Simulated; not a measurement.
Take the following structure.

```
Cu Sn
1.0
     4.13865    0.00000    0.00000
    -2.06933    3.58418    0.00000
     0.00000    0.00000    5.01233
Cu Sn
2 2
Direct
  0.99096 0.96270 0.00097
  0.02826 0.99096 0.49391
  0.33492 0.64921 0.24970
  0.70651 0.33135 0.75543
```

Question: What crystal do these data define?

Answer: The compound is CuSn. Its symmetry is the lowest possible, P1. It is a distorted form of a primitive hexagonal structure, space group P6_3/mmc (No. 194) within 0.45 Å: nickel arsenide (NiAs) type. Counting shared atoms by their share gives 2 Cu, 2 Sn, or 4 atoms. Each Cu has six Sn and two Cu in a distorted cubic arrangement (2.58 to 2.85 Å to Sn, 2.47 to 2.55 Å to Cu). Around each Sn lie six Cu at 2.58 to 2.85 Å. The bonds build a three-dimensional framework.

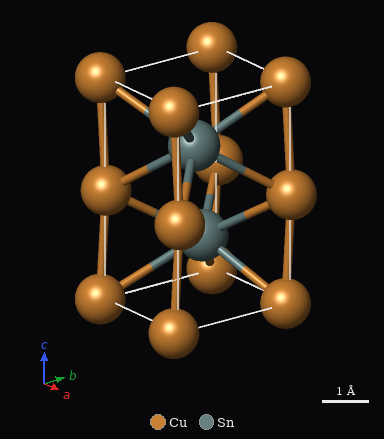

The image is a ball-and-stick drawing of a crystal, viewed slightly off an axis. The frame is the unit cell; atoms at its boundary are shown with their periodic copies.

Its origin is a structure as deposited in the Crystallography Open Database. The cell was then strained or its atoms displaced on purpose. It was set up as input for a calculation with the program.

Cost: the r2SCAN single point behind this (4 atoms in its input) was stopped at its time limit after 5.2 min of wall time on 2 threads of Intel Xeon at 2.5 GHz (Skylake/Cascade Lake), with a peak memory of 1.7 GiB. The host was shared, and the program was a development build.
